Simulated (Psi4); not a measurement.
# CH5N (methylamine): HF/STO-3G

What is the vertical ionisation energy of CH5N (methylamine) at HF/STO-3G? 

The results are computed with Psi4 1.11.

**The experiment to reproduce.**

From NIST CCCBDB, for the gas: dipole moment 1.31 D.

How close the calculation comes is told at the end.

## (1) The system as given

The species is CH5N (7 atoms), typed as a singlet with charge 0. SMILES: `CN`. Geometry: relaxed at PBE0-D4/def2-TZVP.

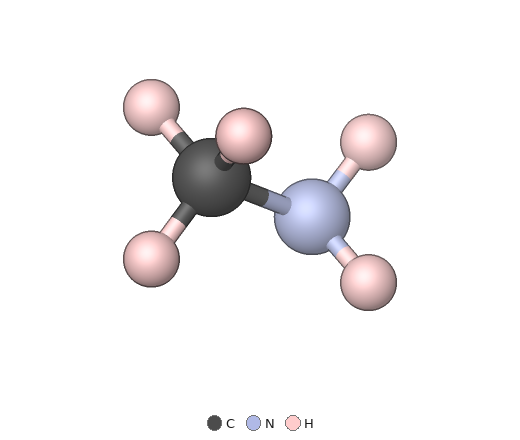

Viewed from a chosen angle; carbon dark grey, nitrogen light blue, hydrogen pink.

## (2) Energy and gradient at HF/STO-3G

Contents of input.dat:

```
memory 1600 MB

molecule molecule1 {
  0 1
  C     -0.473800    -0.138400    -0.281500
  N      0.801600     0.390900     0.170500
  H     -0.984400    -0.806400     0.427500
  H     -0.327200    -0.690700    -1.212500
  H     -1.150500     0.689300    -0.505500
  H      1.448000    -0.360600     0.373500
  H      0.686300     0.915800     1.027900
  symmetry c1
}

set basis STO-3G
set puream true
set e_convergence 1e-09
set d_convergence 1e-08
set scf_type pk

energy_value, wavefunction = gradient("hf", return_wfn=True)
oeprop(wavefunction, "LOWDIN_CHARGES", "DIPOLE", "WIBERG_LOWDIN_INDICES", title="HF")
print_variables()
```

Launch:

```console
$ psi4 input.dat output.dat -n 1
```

output.dat (excerpt; [...] marks lines left out):

```text
[...]
  Running in c1 symmetry.
[...]
  Nuclear repulsion =   42.140878598199343
[...]
  Multiplicity = 1
[...]
  Nalpha       = 9
  Nbeta        = 9
[...]
   @RHF iter   2:   -94.02971451110494   -2.07560e-02   2.73237e-03 DIIS/ADIIS
[...]
   @RHF iter   8:   -94.03085009348759   -1.65841e-11   4.64125e-08 DIIS
[...]
  @RHF Final Energy:   -94.03085009348841
[...]
```

Wall time 1.6 s (1 thread of AMD EPYC 9R45 (Zen 5), shared host); peak memory 0.18 GiB.

## (3) The doublet cation at the same level

Contents of input.in:

```
memory 1.6 GB

molecule molecule1 {
  1 2
  C
  N 1 1.452965
  H 1 1.099826 2 115.35561
  H 1 1.092377 3 107.73623 2 122.46097
  H 1 1.092331 4 106.94629 3 -115.59514
  H 2 1.011827 1 110.64771 5 -179.34126
  H 2 1.011904 6 106.74206 1 120.44871
  units angstrom
  symmetry c1
  no_reorient
  no_com
}

set basis STO-3G
set reference uhf
set puream true
set e_convergence 1e-09
set d_convergence 1e-08
set scf_type pk
set maxiter 200

e_tot = gradient('scf')
print_variables()
```

Launch:

```console
$ psi4 -i input.in -o input.out -n 1
```

input.out (excerpt; [...] marks lines left out):

```text
[...]
  Running in c1 symmetry.
[...]
  Nuclear repulsion =   42.140878594563347
[...]
  Multiplicity = 2
[...]
  Nalpha       = 9
  Nbeta        = 8
[...]
   @UHF iter   1:   -93.73304753331500   -1.53381e+00   1.59969e-02 DIIS/ADIIS
[...]
   @UHF iter  13:   -93.78417903704361   -1.39266e-12   1.24555e-08 DIIS
[...]
   @S^2 Expected:                7.500000000E-01
[...]
  -Total Gradient:
     Atom            X                  Y                   Z
    ------   -----------------  -----------------  -----------------
       1        0.000064391955     0.047308363904     0.067782964511
       2       -0.000086070810    -0.039264373125     0.024825071319
       3       -0.000014896365    -0.007049327877    -0.019952554419
       4        0.003114321051    -0.001505078610    -0.003030773287
       5       -0.003155039939    -0.001498958815    -0.003015640732
       6        0.049693359949     0.000987264015    -0.033319971316
       7       -0.049616065840     0.001022110508    -0.033289096075
[...]
```

Run time: 1.6 s. Hardware: 1 thread of AMD EPYC 9R45 (Zen 5), shared host; peak memory 0.18 GiB.

## (4) Summary of results

At HF/STO-3G:

```
                                          quantity         value
                        singlet CH5N: total energy  -94.03085 Eh
                       singlet CH5N: dipole moment        1.46 D
                         singlet CH5N: HOMO energy      -8.72 eV
                         singlet CH5N: LUMO energy      17.09 eV
                       singlet CH5N: HOMO–LUMO gap      25.81 eV
            singlet CH5N: largest force on an atom    1.386 eV/Å
                      doublet cation: total energy  -93.78418 Eh
doublet cation: HOMO energy (highest over α and β)     -21.07 eV
 doublet cation: LUMO energy (lowest over α and β)      -4.64 eV
                              doublet cation: ⟨S²⟩         0.759
          doublet cation: largest force on an atom    4.251 eV/Å
vertical ionisation energy (to the doublet cation)      6.712 eV
```

In words: The vertical ionisation energy comes to 6.71 eV (155 kcal/mol). The largest force (singlet CH5N) is 1.39 eV/Å: the shape isn't a stationary point for this species at this level. −ε(HOMO) before ionisation, 8.72 eV, is 2.00 eV above this ionisation energy. At HF/STO-3G: The measured dipole moment is 1.31 D (NIST CCCBDB); the computed value is 0.15 D (12 %) too high.
